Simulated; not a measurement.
# SrO (Fm-3m): Be_Sr, q = −1, part 2 of 2

One charge state (−1) of a substitutional impurity in SrO (Fm-3m), run in a cell of 54 host atoms with 1 Sr taken out and 1 Be put in.

Plane-wave PAW DFT, r2SCAN and PBEsol; relaxation and single points of a defect supercell at fixed charge in a uniform background.

So far: The starting structure; Relaxing the atoms, r2SCAN.

### Step 2. Relaxing the atoms, r2SCAN (continued)

Level of this step: plane-wave PAW DFT, r2SCAN; relaxation of all atoms of a defect supercell at fixed charge in a uniform background; PAW set soft_1.

Relaxation path:

```tsv
step	energy less that of the first step (eV)	largest force component (eV/Å)
1	0.0000	1.1292
2	0.1241	1.5551
3	-0.8839	0.2706
4	-0.9779	0.3124
5	-1.1495	0.6821
6	-1.4724	1.1367
7	-1.9603	1.4729
8	-2.5822	1.2912
9	-2.9863	0.8721
10	-3.0211	0.5470
11	-3.0226	0.3618
12	-3.0861	0.0680
13	-3.0892	0.0261
14	-3.0895	0.0018
```

Relaxation step 2 was tried and not accepted.

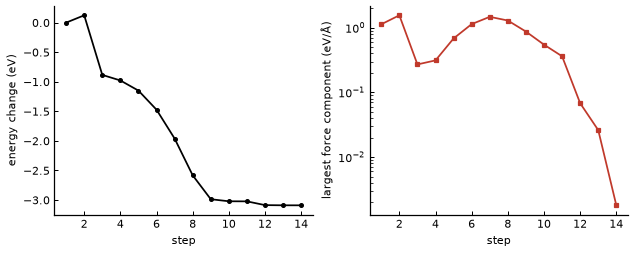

Energy and largest force along the relaxation.

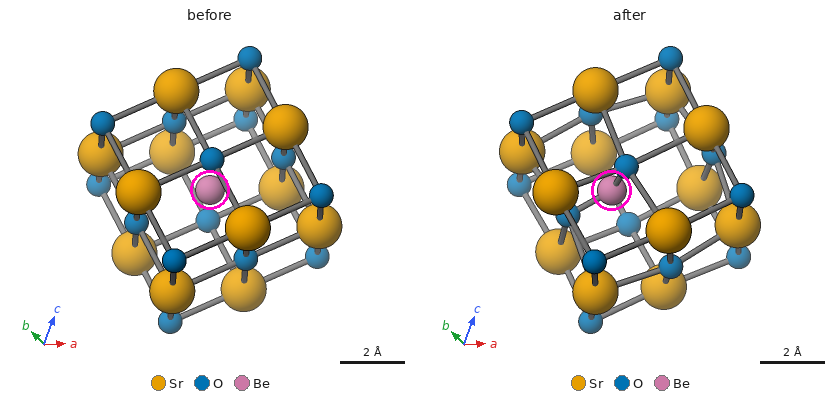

Before and after: the atoms that start within 5 Å of the centre. Be27, which moves most, is ringed if it is among them.

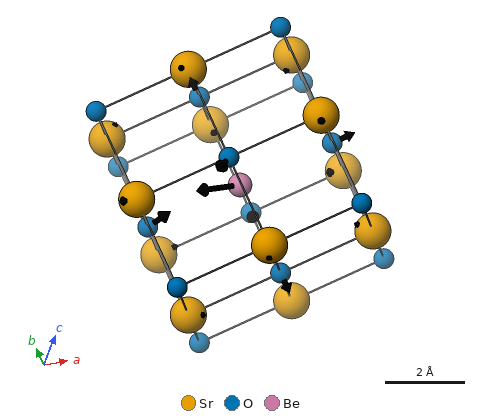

Displacements in the relaxation from the typed sites near the centre, exaggerated, the mean shift taken out; the longest in the cell stands for 0.96 Å.

The atoms that moved most (Å, from the sites as typed, ahead of the random displacement, the mean shift of all atoms taken out):

```tsv
atom	dx	dy	dz	length
Be27	0.000	-0.681	-0.681	0.963
O34	0.002	0.381	-0.219	0.440
O30	0.002	-0.219	0.381	0.440
O48	0.001	0.319	0.003	0.319
O52	0.001	0.003	0.319	0.319
O46	-0.281	-0.002	-0.002	0.281
O36	0.274	-0.004	-0.004	0.275
O2	-0.001	0.122	0.122	0.172
```

The largest force component ends at 0.0018 eV/Å, within the tolerance of 0.02 eV/Å. The energy fell by 3.09 eV, counted from the randomly displaced start.

Neighbours of Be27 at the end:

```tsv
atom	distance (Å)
O34	1.587
O30	1.587
Sr9	2.855
O36	3.011
O46	3.018
Sr21	3.264
Sr25	3.264
Sr11	3.264
Sr15	3.265
```

### Step 3. Levels and charges at this geometry

Defect states can disperse in a cell of this size, so the energy is taken again at a 2×2×2 shifted mesh, on the relaxed structure. This run also reports how far each state near the gap is spread, and the spin density at the nuclei.

The sampling is now a 2×2×2 shifted mesh.

Input file qm1_M1.point/input.yaml:

```yaml
crystal:
  checkpoint: "../qm1_M1.relax.run"
  host: checkpoint
total_charge: -1
basis:
  ecutwfc: 500
  xc_grid: 2
hamiltonian:
  xc: r2scan
  pseudopotentials: { kind: paw, paw: { folder: soft_1 } }
kpoints:
  mp_grid: { grid: [2, 2, 2], shift: [0.5, 0.5, 0.5] }
magnetization:
  spin_polarized: true
  initial_magnetization: 1
  spin_locking: { lock_magnetization: hard }
scf:
  occupations: { method: fermi_dirac, width: 0.01 }
  max_iter: 80
output:
  forces: true
  eigenvalues: true
  charged_corrections:
    epsilon: 3.86
    static_epsilon: 21.43
    defect_position: [0.5, 0.5, 0.5]
  eigenstates: { localisation: true }
  populations: true
  efg: {}
  band_densities: [{ bands: [v1, v1] }, { bands: [c1, c1] }]
  write_density: true
  write_potential: true
  volumetric_format: npy
  elf: true
checkpoint:
  read: "../qm1_M1.relax.run"
  write: "../qm1_M1.point.run"
  compress: false
  write_wavefunctions: false
  write_every: 100000
```

On the command line:

```console
> dft run input.yaml --threads 4 --pin off --max-ram 15073MiB --backend cpu --events-out ev --progress --plain --runs-dir out
```

Numbers of over 12 decimals in the logs are rounded to 6 here.

The program printed:

```text
[...]
crystal.checkpoint: the structure is that of <dir>, a `relax` run, at its step 14: its result, under r2scan at a charge of -1 e; 54 atoms read, 0 with a starting moment; crystal.structure_sha256 for this input is
Sr: output.efg is read without spin–orbit coupling, which moves field gradients at and beside such atoms by some per cent and up to a factor of two; PAW files take it under magnetization.noncollinear and magnetization.spin_orbit
[...]
Crystal: 54 atoms, lattice volume = 927.516 Å³
Basis set: ecut = 500 eV, 23505 PW (Γ), exchange–correlation on 160×160×160 points (8 copies of the dense FFT grid, shifted against one another)
Bands: 267, of which v1, the nominal top of the filled ones, is band 213 counted from 1 (212 counted from 0)
Symmetry: 1 space group operations
[...]
k-points: 4 of 8 (time reversal used)
[...]
Stability of the state it starts from, as read at its close in the collinear treatment: not read, because the mixer in use, unlike msr1, does not test its closes by its own steps (another_mixer); its run was given moments
Starting moments: Σ|m| = 1 μB on 54 of 54 sites; this step starts from the density that it was given
[...]
SCF iter  10: F=-107955.028969 eV  HF=-107955.028969 eV  |F-HF|=1.70e-9  |Δ(HF+E_count)|=   2.47e-8  Δρ=6.44e-7 (↑6.44e-7 ↓6.31e-7)  dr2=1.13e-8  dr2_τ=1.48e-10  dr2_m=1.32e-10  M=1.000 μB ∫|m|=1.061 μB  ethr=1.11e-11  ⟨swp⟩=9.1  Hψ=13409  notcnv=0
SCF 1 converged in 10 iterations: F = -107955.028969 eV  dr2 = 1.13e-8
[...]
this state was not tested for a lower state beside it, because the mixer in use, unlike msr1, does not test its closes by its own steps (another_mixer; see scf.mixing.algorithm and scf.lower_state_search)
SCF converged after 10 iterations
Magnetization: 1.0000 μB (213.0000 up, 212.0000 down)
Absolute magnetization: 1.0620 μB (∫|ρ↑−ρ↓|, with the PAW one-centre terms)
[...]
Per-site moments (μB) at R_I (Å): [(0.00032539, 1.062515), (0.0034525, 1.028831), (0.000316553, 1.059260), [... 51 left out ...]
Free energy (F): -107955.028969 eV
[...]
Internal energy: -107955.028969 eV  (E = F + TS)
E sigma→0 (E₀):  -107955.028969 eV
Entropy (-TS):   -0.000000 eV (-0.000 meV/atom)
Fermi energy:    11.201337 (↑ 11.206435, ↓ 9.357212) eV
[...]
--- Forces (eV/Å), atoms counted from 1 ---
  atom   1  Sr     0.00372206     0.00446588     0.00403992
  atom   2  O     -0.00468962    -0.00386366    -0.00331392
  [... 24 atoms left out ...]
  atom  27  Be     0.00491442     0.10525809     0.10537446
  [... 1 atom left out ...]
  atom  29  Sr    -0.01848948    -0.01766235    -0.00061260
  atom  30  O     -0.00713956    -0.03548463    -0.13138607
  [... 2 atoms left out ...]
  atom  33  Sr    -0.01896901    -0.00100209    -0.01841283
  atom  34  O     -0.00711663    -0.13110112    -0.03558950
  [... 1 atom left out ...]
  atom  36  O      0.07528112    -0.00393493    -0.00372244
  [... 8 atoms left out ...]
  atom  45  Sr    -0.00006936    -0.01676015    -0.01574924
  atom  46  O     -0.05828364    -0.00960615    -0.00958493
  [... 1 atom left out ...]
  atom  48  O     -0.00282915     0.06390209    -0.00105469
  [... 3 atoms left out ...]
  atom  52  O     -0.00283110    -0.00014793     0.06472219
  [... 2 atoms left out ...]
  max |Σ_I F_I| component: 6.36e-3 eV/Å
--- PAW observables at the nuclei: V_zz in 10²¹ V/m², potentials from the cell's mean, atoms counted from 1 ---
  [... 52 lines on atoms farther from the defect left out ...]
  atom  27  Be V_zz =    +1.068699   η = 0.6321   by run symmetry: allowed
            electrostatic potential = -245.218677 V   contact ρ = 238.294778 e/Å³   contact ρ_s (e/Å³): all electrons +1.176095, valence +1.147290
  [... 2 lines on atoms farther from the defect left out ...]
  atom  29  Sr V_zz =    -2.927920   η = 0.7941   by run symmetry: allowed
[...]
atom  30  O  V_zz =    +2.509537   η = 0.8691   by run symmetry: allowed
[...]
atom  33  Sr V_zz =    -2.922828   η = 0.7943   by run symmetry: allowed
[...]
atom  34  O  V_zz =    +2.507940   η = 0.8713   by run symmetry: allowed
[...]
atom  36  O  V_zz =    -1.223065   η = 0.2200   by run symmetry: allowed
[...]
atom  45  Sr V_zz =    +4.296338   η = 0.9679   by run symmetry: allowed
[...]
atom  46  O  V_zz =    -1.276549   η = 0.2041   by run symmetry: allowed
[...]
atom  48  O  V_zz =    -1.928250   η = 0.2525   by run symmetry: allowed
[...]
atom  52  O  V_zz =    -1.927031   η = 0.2545   by run symmetry: allowed
[...]
--- Charged-cell corrections in eV (Makov–Payne, q = -1.000 e, ε = 3.860 of the electrons, 21.430 with the ions) ---
[...]
E_corr1          = +0.552417  (monopole, q²α_M/2εL)
  F Makov-Payne    = n/a  (the rows are of the electrons' constant alone; dft place-levels tells what screens the charge)
[...]
--- Band table (eV; the first three rows and the last of 8) ---
[...]
[... further k-points left out ...]
--- Löwdin populations: 54 sites ---
  site symbol       q [e]    m [muB]
     0     Sr      8.3357     0.0006
     1      O      7.3870     0.0028
  [... 24 atoms left out ...]
    26     Be      0.7699     0.3743
  [... 1 atom left out ...]
    28     Sr      8.3484     0.0196
    29      O      7.3938     0.0353
  [... 2 atoms left out ...]
    32     Sr      8.3484     0.0196
    33      O      7.3938     0.0352
  [... 1 atom left out ...]
    35      O      7.3800     0.0246
  [... 8 atoms left out ...]
    44     Sr      8.3481     0.0234
    45      O      7.3803     0.0252
  [... 1 atom left out ...]
    47      O      7.3868     0.0234
  [... 3 atoms left out ...]
    51      O      7.3868     0.0234
  [... 2 atoms left out ...]
  spilling = 0.019149 (of n_electrons = 425.000000)
--- Band densities, each state counted as filled ---
  window                                       electrons  max residual (eV)  cut levels
  bands: [v1, v1]                    1.000000 + 1.000000             3.0e-4           0
  bands: [c1, c1]                    1.000000 + 1.000000             3.5e-4           0
```

The job ended after 6.7 min (4 threads of Arm Neoverse V1, shared host; peak memory 6.4 GiB; 24 min of CPU time).

Under r2SCAN at a 2×2×2 shifted mesh the largest force component on this structure is 0.13 eV/Å, so it isn't at rest in these settings.

From eigenstates.tsv, first k-point; energies on the run's zero. The participation number counts the atoms that a state is spread over, of 54; bands count from 0.

```tsv
spin	band	energy (eV)	occupation	participation	largest share on	share
down	206	7.065	1.00	15.1	O52	0.15
down	207	7.110	1.00	9.9	O36	0.20
down	208	7.154	1.00	12.4	O36	0.17
down	209	7.178	1.00	8.0	O46	0.22
down	210	7.276	1.00	4.5	O48	0.33
down	211	7.370	1.00	6.3	O46	0.26
down	212	11.554	0.00	46.7	Sr53	0.03
down	213	11.570	0.00	47.5	Sr5	0.03
down	214	11.593	0.00	45.6	Sr23	0.04
down	215	11.864	0.00	44.5	Be27	0.07
down	216	12.020	0.00	45.2	Sr5	0.05
up	207	7.080	1.00	13.0	O36	0.18
up	208	7.115	1.00	9.2	O46	0.21
up	209	7.129	1.00	14.8	O36	0.13
up	210	7.213	1.00	6.9	O48	0.26
up	211	7.303	1.00	7.2	O46	0.23
up	212	10.969	1.00	5.4	Be27	0.40
up	213	11.552	0.00	46.9	Sr53	0.03
up	214	11.567	0.00	47.6	Sr5	0.03
up	215	11.589	0.00	45.7	Sr23	0.04
up	216	11.989	0.00	44.3	Sr5	0.05
up	217	12.047	0.00	45.5	Sr5	0.04
```

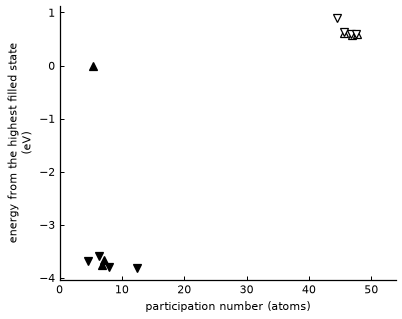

States next to the filling edge at the first k-point: energy against spread. Filled marks are occupied, open marks empty; triangles up and down are the spins.

Under r2SCAN at the first k-point of a 2×2×2 shifted mesh, the highest filled state is spin up, spread over 5 of 54 atoms, and the lowest empty one, 0.58 eV above it, is spin up, spread over 47 of 54 atoms.

Valence electrons by atom (Löwdin), nearest atoms first, with the excess over far atoms of the same element, which can also hold differences between inequivalent host sites (the log counts sites from 0):

```tsv
atom	distance from the centre (Å)	electrons	excess
Be27	0.97	0.770	-
O34	2.21	7.394	0.015
O30	2.22	7.394	0.016
O36	2.85	7.380	0.002
O46	2.86	7.380	0.002
O52	2.89	7.387	0.008
O48	2.90	7.387	0.008
Sr45	3.48	8.348	0.014
```

The largest moments in the atoms' spheres: Be27 0.06, O46 0.03, O48 0.03, O52 0.03, O36 0.03, O30 0.02 μB.

Isotropic hyperfine couplings from the contact spin densities (Fermi contact term with core polarisation, no dipolar part), the largest:

```tsv
atom	isotope	distance from the centre (Å)	contact spin density (e/Å³)	A (MHz)
Be27	9Be	0.97	1.18	-109.5
O30	17O	2.22	0.856	-76.9
O34	17O	2.21	0.856	-76.9
O46	17O	2.86	0.468	-42.1
O36	17O	2.85	0.461	-41.4
O48	17O	2.90	0.359	-32.2
O52	17O	2.89	0.359	-32.2
Sr9	87Sr	3.82	0.736	-21.2
Sr21	87Sr	3.64	0.313	-9.0
Sr25	87Sr	3.64	0.312	-9.0
```

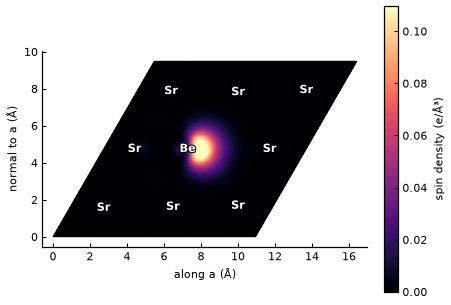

Spin density in the ac plane at fractional y = 0.500, through the centre, with atoms of Sr and Be within 0.45 Å of it.

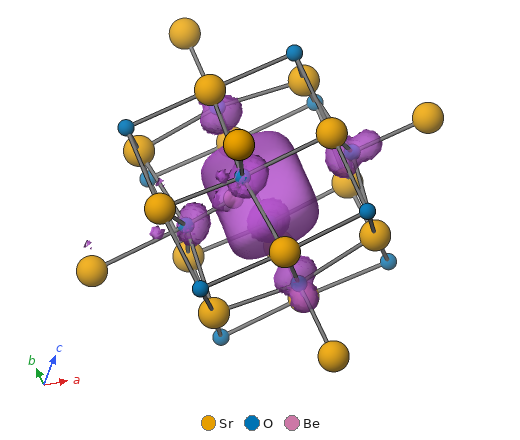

Surface of spin density = 0.0079 e/Å³, which holds about 70 % of the integral of its size. Atoms within 5.5 Å of the centre are drawn.

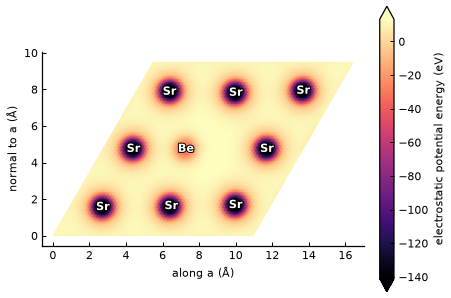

Electrostatic potential energy in the ac plane at fractional y = 0.500, through the centre, with atoms of Sr and Be within 0.45 Å of it. With pseudopotentials it is smooth inside the atoms' cores, unlike the true potential.

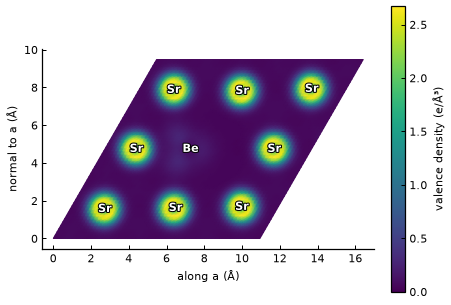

Valence density in the ac plane at fractional y = 0.500, through the centre, with atoms of Sr and Be within 0.45 Å of it. It is the smooth field of the valence electrons, not physical close to the nuclei.

### Step 4. Single point, PBEsol

PBEsol on the same structure is run to see how far the result rests on the functional, though not on the errors that semilocal functionals share; the sampling changes too, to one point at (¼, ¼, ¼), so differences hold both changes.

The sampling is now one point at (¼, ¼, ¼).

Input file qm1_M1.pbesol/input.yaml:

```yaml
crystal:
  checkpoint: "../qm1_M1.relax.run"
  host: checkpoint
total_charge: -1
basis:
  ecutwfc: 420
  xc_grid: 2
hamiltonian:
  xc: pbesol
  pseudopotentials: { kind: paw, paw: { folder: soft_1 }, xc_functional: pbe }
kpoints:
  mp_grid: { grid: [1, 1, 1], shift: [0.25, 0.25, 0.25] }
magnetization:
  spin_polarized: true
  initial_magnetization: 1
  spin_locking: { lock_magnetization: hard }
scf:
  occupations: { method: fermi_dirac, width: 0.01 }
  max_iter: 80
output:
  forces: true
  eigenvalues: true
  charged_corrections:
    epsilon: 3.86
    static_epsilon: 21.43
    defect_position: [0.5, 0.5, 0.5]
checkpoint:
  write: "../qm1_M1.pbesol.run"
  compress: false
  write_wavefunctions: false
  write_every: 100000
```

The program printed:

```text
[...]
Crystal: 54 atoms, lattice volume = 927.516 Å³
Basis set: ecut = 420 eV, 18149 PW (Γ), exchange–correlation on 150×150×150 points (8 copies of the dense FFT grid, shifted against one another)
Bands: 267, of which v1, the nominal top of the filled ones, is band 213 counted from 1 (212 counted from 0)
Symmetry: 1 space group operations
[...]
k-points: 1
[...]
Starting moments: Σ|m| = 1 μB on 54 of 54 sites
[...]
SCF iter   1: F=—  HF=-106117.526501 eV  |F-HF|=—  |Δ(HF+E_count)|=         —  Δρ=5.06e-2 (↑5.06e-2 ↓4.97e-2)  dr2=8.69e1  dr2_m=7.94e-3  M=1.000 μB ∫|m|=1.002 μB  β_m=0.30  ethr=3.10e-3  ⟨swp⟩=11.0  Hψ=3130  notcnv=0  defer=26
[...]
spin=Collinear: Kerker preconditioning applied to the charge; magnetization (m = ρ↑ − ρ↓) channel mixes plain (no charge-response kernel on spin).
[...]
atom   1  Sr    -0.01777401    -0.00253883    -0.00249682
  atom   2  O      0.00417972     0.01844812     0.01886389
  [... 24 atoms left out ...]
  atom  27  Be    -0.00220901    -0.28221438    -0.28184857
  [... 1 atom left out ...]
  atom  29  Sr     0.05392362     0.05973322    -0.00516728
  atom  30  O      0.00299212     0.09243658     0.25521004
  [... 2 atoms left out ...]
  atom  33  Sr     0.05340807    -0.00513140     0.05893456
  atom  34  O      0.00301192     0.25524376     0.09203266
  [... 1 atom left out ...]
  atom  36  O     -0.13015956     0.00502012     0.00500549
  [... 8 atoms left out ...]
  atom  45  Sr     0.00001262     0.05012949     0.05147842
  atom  46  O      0.12406849     0.00910296     0.00890166
  [... 1 atom left out ...]
  atom  48  O      0.00246877    -0.11021245     0.00137128
  [... 3 atoms left out ...]
  atom  52  O      0.00250135     0.00223224    -0.10906454
  [... 2 atoms left out ...]
  max |Σ_I F_I| component: 6.82e-6 eV/Å
[...]
E_corr1          = +0.552417  (monopole, q²α_M/2εL)
[...]
--- Band table (eV) ---
[...]
[key lines of the parts left out:]
SCF converged after 15 iterations
Magnetization: 1.0000 μB (213.0000 up, 212.0000 down)
Free energy (F): -106099.807443 eV
Fermi energy:    10.906676 (↑ 10.906959, ↓ 9.291170) eV
```

It took 61 s on 4 threads; peak memory 2.6 GiB; 4 min of CPU time.

Under PBEsol at one point at (¼, ¼, ¼) the largest force component on this structure is 0.28 eV/Å, so it isn't at rest in these settings. Filled and empty levels lie 0.40 eV apart, against 0.63 eV under r2SCAN at the same k-points.

The largest moments in the atoms' spheres: Be27 0.05, O46 0.02, O36 0.02, O48 0.02, O52 0.02, O30 0.01 μB.

From the caveats of place-levels on the r2SCAN run of this state at a 2×2×2 shifted mesh, each cut to its opening words:

- charge −1 (1 μB): a band-filling correction moves a carrier to the host's band edge, which changes its energy by -0.146 eV
- charge −1 (1 μB): its alignment with the host at atomic sites is doubtful: the cell is too small to show whether the defect's potential has decayed: take a larger one
- charge −1 (1 μB): the far atoms show a dipole or second moment of the defect's charge, for which the correction takes or leaves out 0.129 eV: further moments aren't read, and [...]
- charge −1 (1 μB): flagged: stability check not made

### Step 5. Results

| Property | Result |
| --- | --- |
| charge | −1 |
| total moment | 1.00 μB, locked in the input |
| energy gained in the first finished relaxation of this state as set up | 3.09 eV, from the randomly displaced start |
| largest displacement from the ideal sites (r2SCAN) | 0.96 Å |
| neighbours of Be27 (r2SCAN) | O 1.59, O 1.59, Sr 2.86, O 3.01, O 3.02, Sr 3.26, Sr 3.26, Sr 3.26, Sr 3.26 Å |
| move of Be27 off its site | 0.96 Å |
| highest filled state at the first k-point | spin up, spread over 5 of 54 atoms |
| lowest empty state at the first k-point | 0.58 eV above it, spin up, spread over 47 of 54 atoms |

What this shows: At charge −1 the cell relaxes by 3.09 eV from its start (a figure that depends in part on that start) in its first finished relaxation; after the last one (r2SCAN) atoms stand up to 0.96 Å from the ideal sites; at the first k-point the highest filled state is spread over 5 of 54 atoms and the lowest empty one lies 0.58 eV above it. place-levels (r2SCAN) holds charge −1 at 1 μB, and puts (0/−1) at 4.63 eV (with band filling) above the valence top, with a gap of 3.80 eV. The energy fell by 3.090 eV from the randomly displaced start; against the sites as typed, Be27 ends farthest off, by 0.96 Å, once the mean shift is taken out. Be27 ends 0.97 Å from where it was put, so the defect's name tells the start alone. Under r2SCAN at a 2×2×2 shifted mesh the largest force component on this structure is 0.13 eV/Å, so it isn't at rest in these settings. Against a neutral run at the same places, place-levels reads the difference in charge as narrow (1.03 Å where it is widest against the cell, wide from 1.55 Å); the carrier so read can be that of either run. Under r2SCAN at a 2×2×2 shifted mesh, the place-levels run that reads this state adds a band-filling term of -0.15 eV, which it does where it finds carriers beyond a band edge of the host. Under PBEsol at one point at (¼, ¼, ¼), the place-levels run that reads this state adds a band-filling term of -0.22 eV, which it does where it finds carriers beyond a band edge of the host. Limits: r2SCAN makes the gap too small and tends to spread out bound carriers; force components of up to 0.13 eV/Å remain in a run at the final settings.

[Logs are printed without paths, hosts, clocks, repeated set-up lines and the standing remarks that a program may print on its own settings, such as how far it seeks lower states.]

[Hosts, paths, dates, database ids (printed as entryN), source tags and the programs' standing remarks are cut or masked in the printed files.]

[A defect's name tells the site on which it was built; relaxed atoms can leave that site.]

[For some hosts the program warned that the k-mesh of the response run may be too coarse for force constants and the static dielectric constant; such warnings are not shown here.]
